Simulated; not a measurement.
# Lattice vibrations of Pb along high-symmetry lines

Lead (Pb), cubic, space group Fm3̄m (No. 225), a = 5.047 Å. The phonons were computed with PBE, with spin–orbit coupling from force constants that density-functional perturbation theory gave on 4 × 4 × 4 wavevectors (a plane-wave cutoff of 420 eV and 20 × 20 × 20 k-points), at the computed lattice constants. The density of states beside it is slightly smoothed.

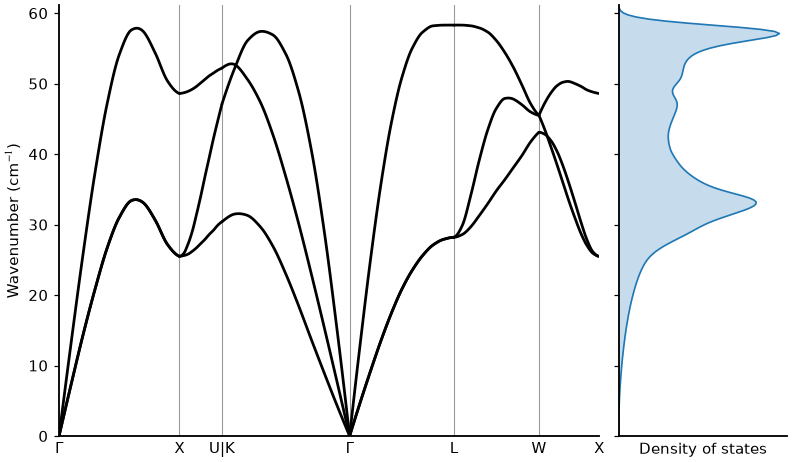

On the lines shown the spectrum ends at 58.3 cm⁻¹, at L. Half of the modes lie below 40.0 cm⁻¹. The slopes of the acoustic branches next to Γ give speeds of sound towards X of 1.1 km/s for the two transverse waves and 2.0 km/s for the longitudinal one. With these modes the heat capacity at 300 K is 100 % of the Dulong–Petit value.

```
point  frequencies (cm⁻¹)
    Γ            0.0 (3×)
    X     25.5 (2×), 48.6
 U, K    30.4, 47.1, 52.2
    L     28.2 (2×), 58.3
    W     43.1, 45.5 (2×)
```

Run time: 19 min on 8 threads of Intel Xeon at 2.70GHz, shared host (DFPT phonons, PBE, spin-orbit, Pb, 1 atom, k-mesh 20×20×20, cutoff 420 eV, q-mesh 4×4×4).
